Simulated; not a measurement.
## Strain and the band edges of SnO2

Aim: how do the band edges of SnO2 move and split under small strains? The cell was relaxed beforehand at this level; its volume lies 5.1 % under that of the starting entry.

Program: an electronic-structure code. Level of theory: DFT PBEsol, scalar-relativistic, plane waves, PAW; PAW set soft_1. Results are calculated unless marked as measured.

## (1) The structure

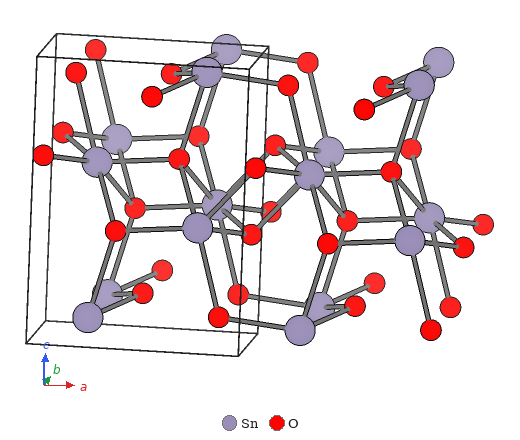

The starting structure, seen slightly off an axis (tin purple, oxygen red). 2×2×1 cells are drawn.

## (2) Tight relaxation

The runs that follow take small differences, which need a base closer to rest than an ordinary relaxation gives.

Contents of input.yaml:

```yaml
crystal:
  lattice:
    - [5.2590920324, 0.0, 0.0]
    - [0.0, 3.4970244938, 0.0]
    - [0.0, 0.0, 7.1495738919]
  atoms:
    - { symbol: Sn, position: [0.7641038344, 0.25, 0.4173976292] }
    - { symbol: Sn, position: [0.2358961656, 0.75, 0.5826023708] }
    - { symbol: Sn, position: [0.7358961656, 0.75, 0.9173976292] }
    - { symbol: Sn, position: [0.2641038344, 0.25, 0.0826023708] }
    - { symbol: O, position: [0.4739809246, 0.75, 0.1368051018] }
    - { symbol: O, position: [0.6208879148, 0.75, 0.6107090861] }
    - { symbol: O, position: [0.5260190754, 0.25, 0.8631948982] }
    - { symbol: O, position: [0.3791120852, 0.25, 0.3892909139] }
    - { symbol: O, position: [0.0260190754, 0.25, 0.6368051018] }
    - { symbol: O, position: [0.8791120852, 0.25, 0.1107090861] }
    - { symbol: O, position: [0.1208879148, 0.75, 0.8892909139] }
    - { symbol: O, position: [0.9739809246, 0.75, 0.3631948982] }
kpoints:
  mp_grid: { grid: [6, 8, 4] }
hamiltonian:
  xc: pbesol
  pseudopotentials: { kind: paw, paw: { folder: soft_1 }, xc_functional: pbe }
scf:
  occupations: { method: fixed }
output:
  forces: true
  stress: true
  eigenvalues: true
basis:
  ecutwfc: 600.0
relax:
  adjacent_minimum: "off"
  f_tol: 0.001
  max_steps: 60
  cell: { stress_tol: 0.01 }
```

On the command line:

```
> dft run input.yaml --threads 4 --pin off --max-ram 16384MiB --backend cpu --events-out ev --progress --plain --runs-dir out
```

Numbers of over 12 decimals in the logs are rounded to 6 here.

Output:

```text
Engine: dft, aarch64-unknown-linux-gnu
Pseudopotentials: kind: paw
Pseudopotential: Sn, paw, valence charge 14, recommended cutoff 420 eV (normal), soft_1/Sn.paw
Pseudopotential: O, paw, valence charge 6, recommended cutoff 420 eV (normal), soft_1/O.paw
Functional definition: PBEsol
  exchange = pbesol_x
  correlation = pbesol_c
Crystal: 12 atoms, lattice volume = 131.489 Å³
[...]
- { symbol: O, position: [0.474004, 0.75, 0.136802] }
    - { symbol: O, position: [0.620908, 0.75, 0.610688] }
    - { symbol: O, position: [0.525996, 0.250000, 0.863198] }
    - { symbol: O, position: [0.379092, 0.250000, 0.389312] }
    - { symbol: O, position: [0.025996, 0.250000, 0.636802] }
    - { symbol: O, position: [0.879092, 0.250000, 0.110688] }
    - { symbol: O, position: [0.120908, 0.75, 0.889312] }
    - { symbol: O, position: [0.974004, 0.75, 0.363198] }
[key lines of the parts left out:]
SCF converged after 8 iterations
Free energy (F): -28283.328618 eV
Fermi energy:    11.133187 eV
P = ⅓ Tr σ = -0.0009 GPa (-0.009 kbar)
```

The job ended after 65 s (4 threads of Arm Neoverse V1, shared host; peak memory 1 GiB).

Little changed from the start: no atom moved by 0.005 Å and no cell edge by 0.1 %.

Numbers from this step:

- free energy: -28283.3286 eV
- pressure: -9.22e-4 GPa
- energy per atom: -2356.9441 eV
- volume per atom: 10.96 Å³/atom
- VBM k: 0, -0.5, 0
- CBM k: 0, 0, 0
- gap on the ground-state mesh: 0.5413 eV
- direct gap on the ground-state mesh: 0.6447 eV

## (3) Curvature at the band edges

The curvature is taken from levels at small steps around each extremum, in 13 directions and at two step lengths.

Contents of input.yaml:

```yaml
crystal:
  lattice:
    - [5.2589461386, 0.0, 0.0]
    - [0.0, 3.4969411201, 0.0]
    - [0.0, 0.0, 7.1503833642]
  atoms:
    - { symbol: Sn, position: [0.7641323277, 0.25, 0.4173733297] }
    - { symbol: Sn, position: [0.2358676723, 0.75, 0.5826266703] }
    - { symbol: Sn, position: [0.7358676723, 0.75, 0.9173733297] }
    - { symbol: Sn, position: [0.2641323277, 0.25, 0.0826266703] }
    - { symbol: O, position: [0.4740036974, 0.75, 0.1368020617] }
    - { symbol: O, position: [0.6209083368, 0.75, 0.6106878297] }
    - { symbol: O, position: [0.5259963026, 0.25, 0.8631979383] }
    - { symbol: O, position: [0.3790916632, 0.25, 0.3893121703] }
    - { symbol: O, position: [0.0259963026, 0.25, 0.6368020617] }
    - { symbol: O, position: [0.8790916632, 0.25, 0.1106878297] }
    - { symbol: O, position: [0.1209083368, 0.75, 0.8893121703] }
    - { symbol: O, position: [0.9740036974, 0.75, 0.3631979383] }
kpoints:
  mp_grid: { grid: [6, 8, 4] }
hamiltonian:
  xc: pbesol
  pseudopotentials: { kind: paw, paw: { folder: soft_1 }, xc_functional: pbe }
scf:
  occupations: { method: gaussian, width: 0.01 }
  n_extra_bands: 18
output:
  eigenvalues: true
  eigenstates:
    kpoints:
      - [0.0, 0.0, 0.0]
      - [0.006695898, 0.0, 0.0]
      - [0.0, 0.004452444, 0.0]
      - [0.0, 0.0, 0.009104151]
      - [0.004734715, 0.003148353, 0.0]
      - [0.004734715, -0.003148353, 0.0]
      - [0.004734715, 0.0, 0.006437607]
      - [0.004734715, 0.0, -0.006437607]
      [... 151 more points cut here ...]
basis:
  ecutwfc: 600.0
checkpoint:
  read: start.run
  write: ck
  compress: false
  write_wavefunctions: false
  write_every: 100000
```

Output:

```text
Warning: checkpoint.read: basis.xc_grid differs: saved 2, current 1 (points along each axis for each point of the dense box; where the key is left out runs that use forces, runs that use the stress, dielectric runs by a finite field, finite-displacement phonons, runs of phonons.displacement_patterns under a GGA or a meta-GGA, phonons by method: dfpt, dielectric runs by the response, runs on support functions, runs on [...]
[...]
--- Band table (eV; the first three rows and the last of 60) ---
  k-point 0: bands = [... 48 lower, 10.2618, 10.3962, 10.5886, 11.0298, 11.6745, 14.8706, 15.0408, 15.3734, ... 14 higher]
  k-point 1: bands = [... 48 lower, 10.1742, 10.3441, 10.5189, 10.7120, 12.4892, 14.6601, 15.1054, 15.2052, ... 14 higher]
  k-point 2: bands = [... 48 lower, 10.2238, 10.2238, 10.4815, 10.4815, 13.7215, 13.7215, 15.1639, 15.1639, ... 14 higher]
  k-point 59: bands = [... 48 lower, 10.6187, 10.6187, 10.6187, 10.6187, 15.2424, 15.2424, 15.2424, 15.2424, ... 14 higher]
[key lines of the parts left out:]
SCF converged after 6 iterations
Free energy (F): -28283.328638 eV
Fermi energy:    11.403886 eV
```

Run time: 52 s. Hardware: 4 threads; peak memory 1.4 GiB.

This step gave:

```
gap                             : 0.5413 eV
least direct gap at the extrema : 0.6447 eV
```

Principal masses from central differences at 0.008 and 0.03 1/Å; none where several bands meet, where no mass tensor could be fitted or where the gap at the point is too small for a parabola. Band extrema:

```csv
band,point,k1,k2,k3,valleys in the zone,degeneracy,E - E_VBM (eV),direct gap there (eV),m1 (m_e),m2 (m_e),m3 (m_e),DOS mass of one valley (m_e),conductivity mass (m_e),non-parabolicity (1/eV)
conduction,Γ,0,0,0,1,1,0.5413,0.6447,0.138,0.144,0.153,0.145,0.145,-
valence,Y,0,-0.5,0,1,2,0,4.555,-,-,-,-,-,-
valence,"(0,0.31,0.46)",0,0.3059,0.4595,4,1,-0.0418,3.643,1.07,2.63,8.83,2.92,2.1,-
```

The refined gap is 0.541 eV, within a few meV of the value on the ground-state mesh.

## (4) Strained cell: uniform, +0.5 %

Uniform scaling of the cell gives the volume potentials and the stiffness against it.

The cell differs from the one that the last finished run ended in (a 5.259 → 5.285 Å, b 3.497 → 3.514 Å, c 7.150 → 7.186 Å).

input.yaml: that of step 3 with these lines changed.

```diff
@@ -2,5 +2,5 @@
   lattice:
-    - [5.2589461386, 0.0, 0.0]
-    - [0.0, 3.4969411201, 0.0]
-    - [0.0, 0.0, 7.1503833642]
+    - [5.2852408693, 0.0, 0.0]
+    - [0.0, 3.5144258257, 0.0]
+    - [0.0, 0.0, 7.186135281]
   atoms:
@@ -25,23 +25,15 @@
   occupations: { method: gaussian, width: 0.01 }
-  n_extra_bands: 18
+  n_extra_bands: 12
 output:
+  forces: true
+  stress: true
   eigenvalues: true
-  eigenstates:
-    kpoints:
-      - [0.0, 0.0, 0.0]
-      - [0.006695898, 0.0, 0.0]
-      - [0.0, 0.004452444, 0.0]
-      - [0.0, 0.0, 0.009104151]
-      - [0.004734715, 0.003148353, 0.0]
-      - [0.004734715, -0.003148353, 0.0]
-      - [0.004734715, 0.0, 0.006437607]
-      - [0.004734715, 0.0, -0.006437607]
-      [... 151 more points cut here ...]
+  eigenstates: { kpoints: [[0.0, 0.0, 0.0], [0.0, 0.5, 0.0]] }
+  write_potential: true
+  volumetric_format: npy
 basis:
   ecutwfc: 600.0
-checkpoint:
-  read: start.run
-  write: ck
-  compress: false
-  write_wavefunctions: false
-  write_every: 100000
+relax:
+  adjacent_minimum: "off"
+  f_tol: 0.002
+  max_steps: 30
```

Output:

```text
[...]
- { symbol: O, position: [0.471541, 0.750000, 0.134982] }
    - { symbol: O, position: [0.618849, 0.750000, 0.611902] }
    - { symbol: O, position: [0.528459, 0.250000, 0.865018] }
    - { symbol: O, position: [0.381151, 0.250000, 0.388098] }
    - { symbol: O, position: [0.028459, 0.250000, 0.634982] }
    - { symbol: O, position: [0.881151, 0.250000, 0.111902] }
    - { symbol: O, position: [0.118849, 0.750000, 0.888098] }
    - { symbol: O, position: [0.971541, 0.750000, 0.365018] }
[key lines of the parts left out:]
SCF converged after 6 iterations
Free energy (F): -28283.316891 eV
Fermi energy:    11.124383 eV
P = ⅓ Tr σ = -1.8646 GPa (-18.646 kbar)
```

Run time: 100 s. Hardware: 4 threads; peak memory 1 GiB; 6.5 min of CPU time.

Step by step:

```csv
step,energy less that of the first step (eV),largest force component (eV/Å)
1,0.0000,0.1154
2,-0.0051,0.0449
3,-0.0064,0.0169
4,-0.0065,0.0168
5,-0.0066,0.0057
6,-0.0066,0.0007
```

The run keeps the 8 symmetry operations that it works with, so distortions that break them were not tested.

The atoms that moved most (Å):

```csv
atom,dx,dy,dz,length
O9,0.013,0.000,-0.013,0.018
O7,0.013,0.000,0.013,0.018
O5,-0.013,0.000,-0.013,0.018
O12,-0.013,0.000,0.013,0.018
O11,-0.011,0.000,-0.009,0.014
O6,-0.011,0.000,0.009,0.014
O10,0.011,0.000,0.009,0.014
O8,0.011,0.000,-0.009,0.014
```

Final coordinates:

```xyz
12
Lattice="5.2852 0.0000 0.0000 0.0000 3.5144 0.0000 0.0000 0.0000 7.1861" Properties=species:S:1:pos:R:3 pbc="T T T"
Sn    4.0401    0.8786    3.0070
Sn    1.2451    2.6358    4.1791
Sn    3.8878    2.6358    6.6001
Sn    1.3975    0.8786    0.5861
O     2.4922    2.6358    0.9700
O     3.2708    2.6358    4.3972
O     2.7930    0.8786    6.2161
O     2.0145    0.8786    2.7889
O     0.1504    0.8786    4.5631
O     4.6571    0.8786    0.8041
O     0.6281    2.6358    6.3820
O     5.1348    2.6358    2.6231
```

From the run's Fermi level; bands 1 to 52 are filled. Levels at the listed points:

```csv
k1,k2,k3,band 50 (eV),band 51 (eV),band 52 (eV),band 53 (eV),band 54 (eV),band 55 (eV)
0,0,0,-0.9799,-0.7797,-0.3258,0.2428,3.453,3.653
0,0.5,0,-0.4614,-0.2429,-0.2429,4.201,4.201,4.478
```

The pressure is -1.86 GPa.

From the first step to the last the energy fell by 0.007 eV, and the largest move was 0.018 Å (O9 and 3 other atoms alike).

## (5) Strained cell: uniform, -0.5 %

The opposite sign, so that central differences cancel the even orders.

The cell differs from the one that the last finished run ended in (a 5.285 → 5.233 Å, b 3.514 → 3.479 Å, c 7.186 → 7.115 Å).

input.yaml: that of step 4 with these lines changed.

```diff
@@ -2,5 +2,5 @@
   lattice:
-    - [5.2852408693, 0.0, 0.0]
-    - [0.0, 3.5144258257, 0.0]
-    - [0.0, 0.0, 7.186135281]
+    - [5.2326514079, 0.0, 0.0]
+    - [0.0, 3.4794564145, 0.0]
+    - [0.0, 0.0, 7.1146314473]
   atoms:
```

Output:

```text
[...]
Crystal: 12 atoms, lattice volume = 129.535 Å³
Basis set: ecut = 600 eV, 4289 PW (Γ), exchange–correlation on 90×60×120 points (8 copies of the dense FFT grid, shifted against one another)
Bands: 64, of which v1, the nominal top of the filled ones, is band 52 counted from 1 (51 counted from 0)
Symmetry: 8 space group operations
[...]
- { symbol: O, position: [0.476410, 0.750000, 0.138575] }
    - { symbol: O, position: [0.622879, 0.750000, 0.609479] }
    - { symbol: O, position: [0.523590, 0.250000, 0.861425] }
    - { symbol: O, position: [0.377121, 0.250000, 0.390521] }
    - { symbol: O, position: [0.023590, 0.250000, 0.638575] }
    - { symbol: O, position: [0.877121, 0.250000, 0.109479] }
    - { symbol: O, position: [0.122879, 0.750000, 0.890521] }
    - { symbol: O, position: [0.976410, 0.750000, 0.361425] }
[key lines of the parts left out:]
SCF converged after 6 iterations
Free energy (F): -28283.316370 eV
Fermi energy:    11.690184 eV
P = ⅓ Tr σ = 2.0343 GPa (20.343 kbar)
```

It took 95 s on 4 threads; peak memory 0.99 GiB.

Step by step:

```csv
step,energy less that of the first step (eV),largest force component (eV/Å)
1,0.0000,0.1225
2,-0.0052,0.0461
3,-0.0066,0.0182
4,-0.0067,0.0129
5,-0.0068,0.0048
6,-0.0068,0.0004
```

The run keeps the 8 symmetry operations that it works with, so distortions that break them were not tested.

The atoms that moved most (Å):

```csv
atom,dx,dy,dz,length
O7,-0.013,0.000,-0.013,0.018
O12,0.013,0.000,-0.013,0.018
O5,0.013,0.000,0.013,0.018
O9,-0.013,0.000,0.013,0.018
O6,0.010,0.000,-0.009,0.013
O8,-0.010,0.000,0.009,0.013
O10,-0.010,0.000,-0.009,0.013
O11,0.010,0.000,0.009,0.013
```

The relaxed structure:

```xyz
12
Lattice="5.2327 0.0000 0.0000 0.0000 3.4795 0.0000 0.0000 0.0000 7.1146" Properties=species:S:1:pos:R:3 pbc="T T T"
Sn    3.9970    0.8699    2.9614
Sn    1.2356    2.6096    4.1532
Sn    3.8519    2.6096    6.5188
Sn    1.3807    0.8699    0.5959
O     2.4929    2.6096    0.9859
O     3.2593    2.6096    4.3362
O     2.7398    0.8699    6.1287
O     1.9733    0.8699    2.7784
O     0.1234    0.8699    4.5432
O     4.5897    0.8699    0.7789
O     0.6430    2.6096    6.3357
O     5.1092    2.6096    2.5714
```

From the run's Fermi level; bands 1 to 52 are filled. Levels at the listed points:

```csv
k1,k2,k3,band 50 (eV),band 51 (eV),band 52 (eV),band 53 (eV),band 54 (eV),band 55 (eV)
0,0,0,-1.036,-0.8549,-0.4268,0.3003,3.481,3.624
0,0.5,0,-0.5057,-0.3004,-0.3004,4.369,4.369,4.484
```

The pressure is 2.03 GPa.

First to last step the energy falls by 0.007 eV; the largest move, 0.018 Å, is that of O7 and 3 other atoms alike.

## (6) Strained cell: along x, +0.5 %

A stretch along x gives the potentials and stresses for that axis.

The cell differs from the one that the last finished run ended in (a 5.233 → 5.285 Å, b 3.479 → 3.497 Å, c 7.115 → 7.150 Å).

input.yaml: that of step 5 with these lines changed.

```diff
@@ -2,5 +2,5 @@
   lattice:
-    - [5.2326514079, 0.0, 0.0]
-    - [0.0, 3.4794564145, 0.0]
-    - [0.0, 0.0, 7.1146314473]
+    - [5.2852408693, 0.0, 0.0]
+    - [0.0, 3.4969411201, 0.0]
+    - [0.0, 0.0, 7.1503833642]
   atoms:
```

Output:

```text
[...]
Crystal: 12 atoms, lattice volume = 132.155 Å³
Basis set: ecut = 600 eV, 4421 PW (Γ), exchange–correlation on 90×60×120 points (8 copies of the dense FFT grid, shifted against one another)
Bands: 64, of which v1, the nominal top of the filled ones, is band 52 counted from 1 (51 counted from 0)
Symmetry: 8 space group operations
[...]
- { symbol: O, position: [0.472818, 0.75, 0.136515] }
    - { symbol: O, position: [0.620446, 0.75, 0.610590] }
    - { symbol: O, position: [0.527182, 0.25, 0.863485] }
    - { symbol: O, position: [0.379554, 0.25, 0.389410] }
    - { symbol: O, position: [0.027182, 0.25, 0.636515] }
    - { symbol: O, position: [0.879554, 0.25, 0.110590] }
    - { symbol: O, position: [0.120446, 0.75, 0.889410] }
    - { symbol: O, position: [0.972818, 0.75, 0.363485] }
[key lines of the parts left out:]
SCF converged after 6 iterations
Free energy (F): -28283.325436 eV
Fermi energy:    11.302430 eV
P = ⅓ Tr σ = -0.8678 GPa (-8.678 kbar)
```

It took 96 s on 4 threads; peak memory 0.99 GiB.

Relaxation path:

```csv
step,energy less that of the first step (eV),largest force component (eV/Å)
1,0.0000,0.0496
2,-0.0007,0.0218
3,-0.0010,0.0161
4,-0.0011,0.0105
5,-0.0011,0.0230
6,-0.0011,0.0013
```

Relaxation step 5 was tried and not accepted.

The run keeps the 8 symmetry operations that it works with, so distortions that break them were not tested.

Final coordinates:

```
Sn O
1.0
     5.28524    0.00000    0.00000
     0.00000    3.49694    0.00000
     0.00000    0.00000    7.15038
Sn O
4 8
Direct
  0.76367 0.25000 0.41856
  0.23633 0.75000 0.58144
  0.73633 0.75000 0.91856
  0.26367 0.25000 0.08144
  0.47282 0.75000 0.13651
  0.62045 0.75000 0.61059
  0.52718 0.25000 0.86349
  0.37955 0.25000 0.38941
  0.02718 0.25000 0.63651
  0.87955 0.25000 0.11059
  0.12045 0.75000 0.88941
  0.97282 0.75000 0.36349
```

From the run's Fermi level; bands 1 to 52 are filled. Levels at the listed points:

```csv
k1,k2,k3,band 50 (eV),band 51 (eV),band 52 (eV),band 53 (eV),band 54 (eV),band 55 (eV)
0,0,0,-1.01,-0.7719,-0.3469,0.2509,3.464,3.655
0,0.5,0,-0.4594,-0.2511,-0.2511,4.26,4.26,4.461
```

First to last step the energy falls by 0.001 eV; the largest move, 0.009 Å, is that of Sn1 and 3 other atoms alike.

## (7) Strained cell: along x, -0.5 %

The same strain reversed: the difference of the two runs gives the linear term.

The cell differs from the one that the last finished run ended in (a 5.285 → 5.233 Å).

input.yaml: that of step 6 with these lines changed.

```diff
@@ -2,3 +2,3 @@
   lattice:
-    - [5.2852408693, 0.0, 0.0]
+    - [5.2326514079, 0.0, 0.0]
     - [0.0, 3.4969411201, 0.0]
```

Output:

```text
[...]
Crystal: 12 atoms, lattice volume = 130.840 Å³
Basis set: ecut = 600 eV, 4333 PW (Γ), exchange–correlation on 90×60×120 points (8 copies of the dense FFT grid, shifted against one another)
Bands: 64, of which v1, the nominal top of the filled ones, is band 52 counted from 1 (51 counted from 0)
Symmetry: 8 space group operations
[...]
- { symbol: O, position: [0.475123, 0.75, 0.137084] }
    - { symbol: O, position: [0.621375, 0.75, 0.610783] }
    - { symbol: O, position: [0.524877, 0.25, 0.862916] }
    - { symbol: O, position: [0.378625, 0.25, 0.389217] }
    - { symbol: O, position: [0.024877, 0.25, 0.637084] }
    - { symbol: O, position: [0.878625, 0.25, 0.110783] }
    - { symbol: O, position: [0.121375, 0.75, 0.889217] }
    - { symbol: O, position: [0.975123, 0.75, 0.362916] }
[key lines of the parts left out:]
SCF converged after 6 iterations
Free energy (F): -28283.325344 eV
Fermi energy:    11.506578 eV
P = ⅓ Tr σ = 0.9094 GPa (9.094 kbar)
```

Wall time 96 s (4 threads); peak memory 0.99 GiB; 6.2 min of CPU time.

Step by step:

```csv
step,energy less that of the first step (eV),largest force component (eV/Å)
1,0.0000,0.0562
2,-0.0008,0.0227
3,-0.0010,0.0161
4,-0.0012,0.0141
5,-0.0011,0.0271
6,-0.0012,0.0019
```

Relaxation step 5 was tried and not accepted.

The run keeps the 8 symmetry operations that it works with, so distortions that break them were not tested.

Final coordinates:

```xyz
12
Lattice="5.2327 0.0000 0.0000 0.0000 3.4969 0.0000 0.0000 0.0000 7.1504" Properties=species:S:1:pos:R:3 pbc="T T T"
Sn    4.0009    0.8742    2.9762
Sn    1.2317    2.6227    4.1741
Sn    3.8481    2.6227    6.5514
Sn    1.3846    0.8742    0.5990
O     2.4862    2.6227    0.9802
O     3.2514    2.6227    4.3673
O     2.7465    0.8742    6.1702
O     1.9812    0.8742    2.7830
O     0.1302    0.8742    4.5554
O     4.5975    0.8742    0.7921
O     0.6351    2.6227    6.3582
O     5.1025    2.6227    2.5950
```

From the run's Fermi level; bands 1 to 52 are filled. Levels at the listed points:

```csv
k1,k2,k3,band 50 (eV),band 51 (eV),band 52 (eV),band 53 (eV),band 54 (eV),band 55 (eV)
0,0,0,-1.006,-0.8588,-0.4015,0.2906,3.469,3.619
0,0.5,0,-0.5067,-0.2907,-0.2907,4.308,4.308,4.505
```

First to last step the energy falls by 0.001 eV; the largest move, 0.009 Å, is that of Sn4 and 3 other atoms alike.

(Part 1 of 2 ends here.)

[Launcher and loader lines and one remark on files are left out of these logs.]

[Logs are printed without paths, hosts, clocks, repeated set-up lines and the standing remarks that a program may print on its own settings, such as how far it seeks lower states.]

[Hosts, paths, dates, database ids (printed as entryN), source tags and the programs' standing remarks are cut or masked in the printed files.]
